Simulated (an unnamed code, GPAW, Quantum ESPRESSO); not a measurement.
# Simulated XPS, UPS and emission spectra of Li2O, part 9 of 9

Wanted: projected DOS of Li2O, weighted into photoemission and X-ray emission spectra, at several levels of theory.

unnamed code, Quantum ESPRESSO 7.5 and GPAW 26.7.0; DFT, PBE, plane-wave PAW, default files, scalar-relativistic (the session's first sound run).

So far. Step 6 (Quantum ESPRESSO: self-consistent run): At this level the gap is 5.01 eV on the k-mesh of the self-consistent run, which can miss the band edges. Step 9 (Quantum ESPRESSO: bands): The path shows an indirect gap of 5.01 eV (valence top at Γ, conduction bottom at X). The least direct gap is 5.33 eV.

## 12. Other settings

This step: DFT, PBE, plane-wave PAW, default files, scalar-relativistic; changed: scf.occupations.method = "tetrahedron_uncorrected", basis.ecutwfc = "800 eV" (unnamed code).

Some settings are changed to see whether the read-outs move.

The input, input.yaml:

```yaml
crystal:
  lattice:
    - [0.0, 2.305, 2.305]
    - [2.305, 0.0, 2.305]
    - [2.305, 2.305, 0.0]
  atoms:
    - { symbol: O, position: [0.0, 0.0, 0.0] }
    - { symbol: Li, position: [0.75, 0.75, 0.75] }
    - { symbol: Li, position: [0.25, 0.25, 0.25] }
kpoints:
  mp_grid: { grid: [10, 10, 10] }
scf:
  occupations: { method: tetrahedron_uncorrected }
  n_extra_bands: 10
hamiltonian:
  xc: pbe
  pseudopotentials: { kind: paw }
output:
  forces: true
  stress: true
  dos:
    projected: true
    de: 0.05
    e_range: [-28, 12]
    nscf_kmesh: { grid: [18, 18, 18] }
basis:
  ecutwfc: "800 eV"
```

Command:

```sh
$ dft run input.yaml --threads 4 --pin off --max-ram 8192MiB --backend cpu --events-out ev --progress --plain --runs-dir out
```

Numbers of over 12 decimals in the logs are rounded to 6 here.

Log:

```text
[...]
Crystal: 3 atoms, lattice volume = 24.493 Å³
Basis set: ecut = 800 eV, 1243 PW (Γ), exchange–correlation on 64×64×64 points (8 copies of the dense FFT grid, shifted against one another)
Bands: 16, of which v1, the nominal top of the filled ones, is band 6 counted from 1 (5 counted from 0)
Symmetry: 48 space group operations
[...]
k-points: 47 of 1000
[...]
SCF iter   1: F=—  HF=-979.868675 eV  |F-HF|=—  |Δ(HF+E_count)|=         —  Δρ=7.70e-4  dr2=2.25e-5  ethr=1.77e-3  ⟨swp⟩=5.7  Hψ=3527  notcnv=0  defer=26
[...]
SCF iter   6: F=-979.868568 eV  HF=-979.868568 eV  |F-HF|=3.70e-8  |Δ(HF+E_count)|=   1.51e-7  Δρ=1.55e-5  dr2=4.67e-8  ethr=8.33e-10  ⟨swp⟩=4.6  Hψ=3143  notcnv=0
SCF 1 converged in 6 iterations: F = -979.868568 eV  dr2 = 4.67e-8
[...]
SCF converged after 6 iterations
Free energy (F): -979.868568 eV
[...]
Internal energy: -979.868568 eV  (E = F + TS)
E sigma→0 (E₀):  -979.868568 eV
Fermi energy:    2.973919 eV
[...]
--- Stress (GPa, compression-positive) ---
        0.825000       0.000000      -0.000000
        0.000000       0.825000       0.000000
        0.000000       0.000000       0.825000
  P = ⅓ Tr σ = 0.8250 GPa (8.250 kbar)
--- Band table (eV; the first three rows and the last of 47) ---
  k-point 0: bands = [... 2 lower, -12.4781, 2.9739, 2.9739, 2.9739, 8.2858, 14.9520, 14.9520, 14.9520, ... 6 higher]
  k-point 1: bands = [... 2 lower, -12.4587, 2.6323, 2.9263, 2.9263, 8.5610, 14.9722, 15.0985, 15.0985, ... 6 higher]
  k-point 2: bands = [... 2 lower, -12.4061, 1.8466, 2.8070, 2.8070, 9.2555, 14.9010, 15.3699, 15.3699, ... 6 higher]
  k-point 46: bands = [... 2 lower, -12.1974, 1.1795, 1.4453, 1.5115, 9.8624, 13.8327, 16.9702, 17.3393, ... 6 higher]
```

The job ended after 3.1 s (4 threads of Arm Neoverse N1, shared host; peak memory 0.35 GiB; 11 s of CPU time).

Numbers from this step:

* free energy: -979.8686 eV
* Fermi energy: 2.974 eV
* pressure: 0.8250 GPa
* gap on the k-mesh: 5.003 eV
* share of occupied states in no projected shell: 0.0188 of the occupied states in the window

The DOS has structure finer than the step of the table below, so its rows give means over 2 eV, whole bins alone (the curve runs from -16.9 to 12.0 eV). Peaks (eV: height): total -15.2: 15.0, -1.3: 3.69; O 2p -2.2: 1.84, -1.3: 3.37; Li 2s -15.2: 1.05, -2.2: 0.323, 7.7: 0.347, 10.4: 0.643; Li 2p* -1.0: 0.0998, 7.3: 0.447, 10.5: 0.766; O 2s -15.2: 13.9.

* holds the states left over by the projection beside any projected weight of its own. The DOS by E, zero at the valence-band maximum; means over each step; values in states/eV/cell:

```tsv
E (eV)	total	O 2p	Li 2s	Li 2p*	O 2s
-4	0	0	0	0	0
-2	1.73	1.51	0.171	0.0441	0.00955
0	1.27	1.22	0.0196	0.0310	0.00195
2	0	0	0	0	0
4	2.0e-4	0	1.1e-5	1.9e-4	0
6	0.452	0.0421	0.179	0.187	0.0442
8	0.545	0.0712	0.234	0.215	0.0244
10	0.438	0.00730	0.202	0.214	0.0139
```

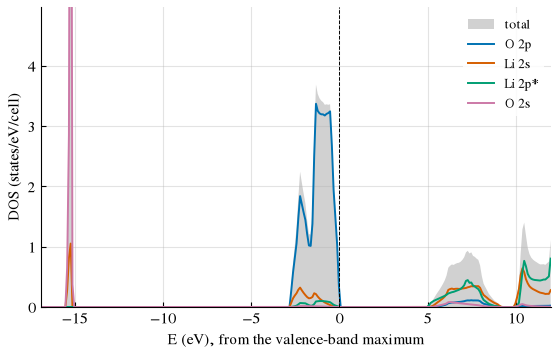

DOS, plotted against E. The peaks of deep states run off the scale.

Side by side:

```tsv
quantity	this run	base run	difference
gap on the k-mesh (eV)	5.0035	5.0043	-8.2e-4
```

The gap on the k-mesh moves by 0.00 eV at most against the base run, so this change doesn't matter for them.

## 13. The programs side by side

Each program ran the same cell and functional with its own potentials and basis. Levels are from each run's zero of energy. The LCAO run uses a double-zeta polarised basis, which isn't converged: its levels can miss those of plane waves by tenths of an eV or more, filled ones included.

```tsv
quantity	unnamed code	QE	GPAW	GPAW LCAO
gap on the path (eV)	5.00	5.01	4.96	5.21
```

## 14. Results

- least gap on the mesh and the path: 5.00 eV
- strongest listed peak within 13 eV of the zero, at 1486.7 eV: 1.1 eV binding, mostly O 2p
- strongest listed peak within 13 eV of the zero, at 21.2 eV: 1.0 eV binding, mostly O 2p
- PBE (2.2 s on 4 threads): gap 5.00 eV, highest Al Kα peak within 13 eV at 1.1 eV (O 2p)
- PBEsol (2.2 s on 4 threads): gap 4.84 eV, highest Al Kα peak within 13 eV at 1.0 eV (O 2p)
- coarse-dos (1 s on 4 threads): gap 5.00 eV on a coarse mesh, an upper bound, highest Al Kα peak within 13 eV at 0.9 eV (O 2p)
- volume × 1.08 (1.9 s on 4 threads): gap 4.76 eV, highest Al Kα peak within 13 eV at 0.8 eV (O 2p)
- qe: gap 5.01 eV, highest Al Kα peak within 13 eV at 0.9 eV (O 2p)
- other settings (3.1 s on 4 threads): gap 5.00 eV, highest Al Kα peak within 13 eV at 1.1 eV (O 2p)

In words: Li2O is an insulator or semiconductor at the base level (gap 5.00 eV), and its valence spectrum changes with photon energy as the shells' cross sections do. At 21.2 eV the valence spectrum has its highest listed peaks within 10.8 eV at 0.8 eV (O 2p), 1.0 eV (O 2p) and 2.1 eV (O 2p). At 1486.7 eV the valence spectrum has its highest listed peaks within 13 eV at 1.1 eV (O 2p) and 2.1 eV (O 2p), and the deeper O 2s line at 15.2 eV is higher still. The shell named is the one with most of the intensity, cross sections included, not always the one with most states there. In the main run, from 1486.7 eV towards hard X-rays the O 2s share grows by 11 points, as its cross section falls more slowly with photon energy than those of the shells it gains on. With PBEsol, the gap on the path moves from 5.00 to 4.84 eV. With coarser mesh for the DOS, the gap stays within 0.02 eV. With volume scaled by 1.08, the gap on the path moves from 5.00 to 4.76 eV. The plane-wave programs agree on the gap on the path to 0.05 eV. At 21.2 eV the area is led by O 2p (98 %), at 9251.7 eV by O 2s (98 %), a shell that the model's window at 21.2 eV leaves out. These are Kohn–Sham levels; self-energy shifts and satellites are missing. Each run has its own recipe for the spectra (widths, photon energies, in some runs the light), so peak heights and places can differ between runs for that reason too. Semilocal Kohn–Sham gaps are too small as a rule.

[Logs are printed without paths, hosts, clocks, repeated set-up lines and the standing remarks that a program may print on its own settings, such as how far it seeks lower states.]

[Hosts, paths, dates, database ids (printed as entryN), source tags and the programs' standing remarks are cut or masked in the printed files.]

[Maps of the electrostatic potential energy from the unnamed code leave out the sawtooth potential of an applied field or a dipole correction, so their vacuum need not be flat; work functions include it.]

[Peak lists hold at most the 14 tallest peaks of each spectrum; further lines can be left out.]
